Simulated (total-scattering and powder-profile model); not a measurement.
# SrCu₂Sb₂: G(r) from the crystal structure

SrCu₂Sb₂, tetragonal, space group P4/nmm (No. 129), a = 4.566 Å and c = 10.759 Å (computed by DFT). Total scattering of X-rays by this structure would give the G(r) below, computed and cut at Q = 25 Å⁻¹.

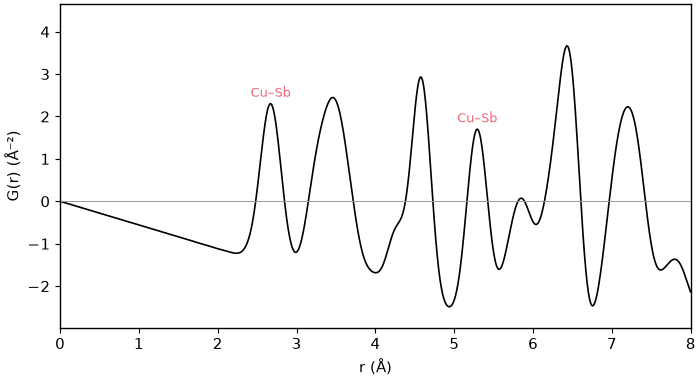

The first peak, at 2.67 Å, comes from Cu–Sb pairs: in the structure Cu has on average 4.5 Sb neighbours at 2.57 to 2.69 Å. Next come Cu–Cu pairs at 3.23 Å and Sb–Sb pairs at 3.23 Å. Below the first distance there are no pairs, so G(r) falls along −4πρ₀r, here with ρ₀ = 0.045 atoms/Å³. With X-rays a pair counts by the product of its electrons: Sb–Sb weighs 3.1 times as much as Cu–Cu.
